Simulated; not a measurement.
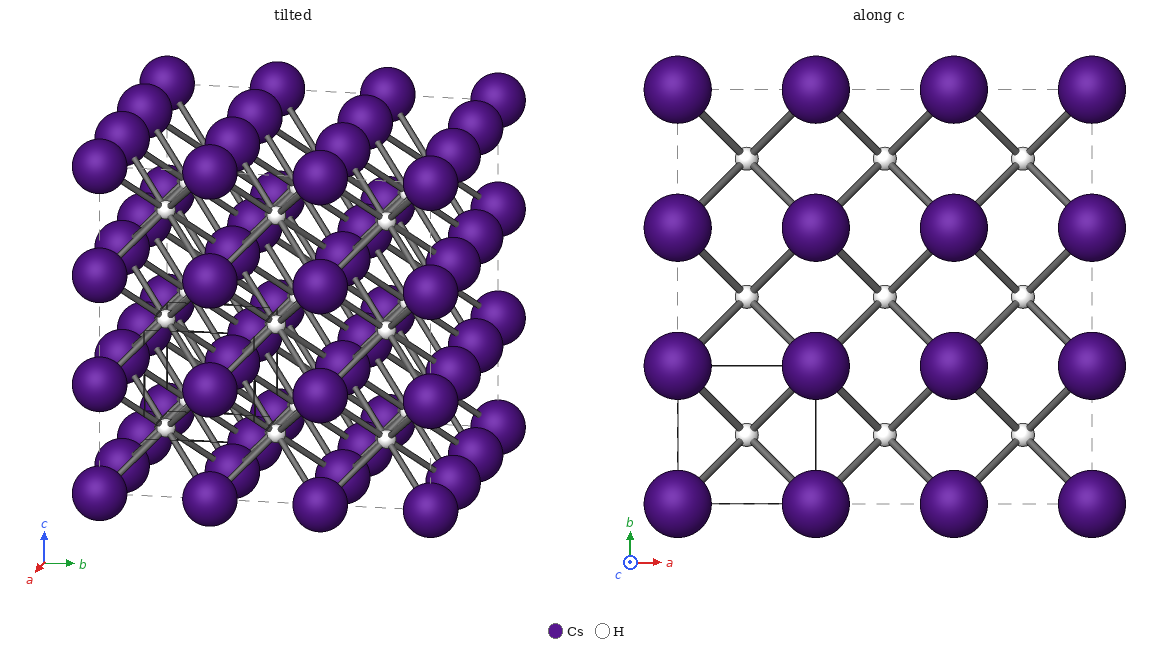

The structure above is drawn in ball-and-stick style and viewed slightly off an axis and along the c axis. The solid frame is a single simulation cell within a 3×3×3 block.

Input used:
```yaml
crystal:
  lattice:
    - [3.462841806, 0.0, 0.0]
    - [0.0, 3.462841806, 0.0]
    - [0.0, 0.0, 3.462841806]
  atoms:
    - { symbol: Cs, position: [0.0, 0.0, 0.0] }
    - { symbol: H, position: [0.5, 0.5, 0.5] }
basis:
  ecutwfc: 420
kpoints:
  mp_grid: { grid: [8, 8, 8] }
hamiltonian:
  xc: lda
scf:
  occupations: { method: fixed }
output:
  eigenvalues: true
phonons:
  method: dfpt
  dielectric: true
  rigid_motions: translations
  eigenvectors: true
```

The calculation used DFT LDA, scalar-relativistic, plane waves, PAW, with a 420 eV plane-wave basis, k-grid 8×8×8, no spin polarisation.

**Is the electronic structure metallic or gapped?**

A semiconductor at this level, with a gap of 2.02 eV on the k-mesh (the true edges may lie between mesh points, so the gap can be somewhat smaller).

**Give the high-frequency dielectric constant.**

ε∞ averages 4.7.

Source of the structure: a structure listed in the Materials Project. The cell was then strained or its atoms displaced on purpose. It went into a calculation with the program.

The LDA phonon run behind this took 17 s on one thread (processor not recorded). The program was a development build.
